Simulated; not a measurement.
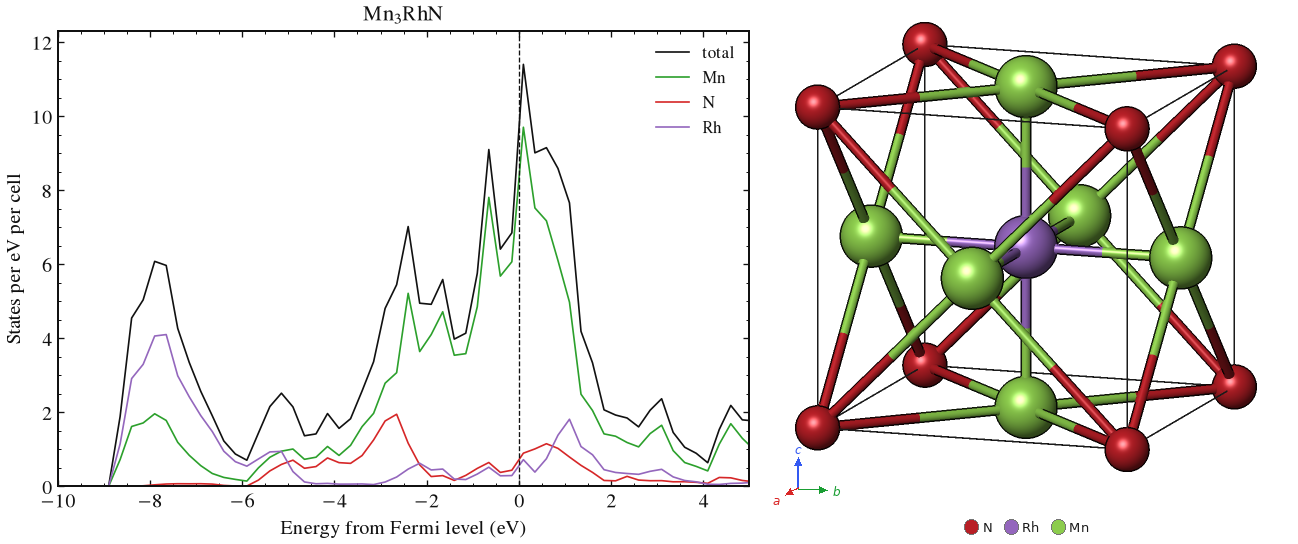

Write a caption that states what the plot shows.

Density of states of Mn₃RhN, space group Pm-3m (No. 221), 5 atoms in the cell, a database entry, rescaled, beside the structure. Computed with an electronic-structure code: DFT with r2SCAN, PAW plane waves, Ueff = 4.44 eV on Mn d, no spin polarisation, 9×9×9 k mesh, Fermi-Dirac smearing of 0.1 eV. Energies are counted from the Fermi level. The partial curves are projected on Löwdin-orthogonalised atomic shells.

It is a metal. The density of states at the Fermi level is about 9.1 per eV and cell (mean within 0.25 eV), or 1.8 per atom. By projected weight, the states within 0.3 eV of the Fermi level are Mn (85 %). The tallest peak in the window is at 0.1 eV; by projected weight it is Mn (85 %).

The run has no spin polarisation, so a magnetic state may lie lower. The run may have settled in a state above the lowest, so this need not be the ground state. The cell is at 64 GPa in this functional.

Cost: the run behind this (5 atoms in its input) took 68 s of wall time on one thread (processor not recorded). The program was a development build.
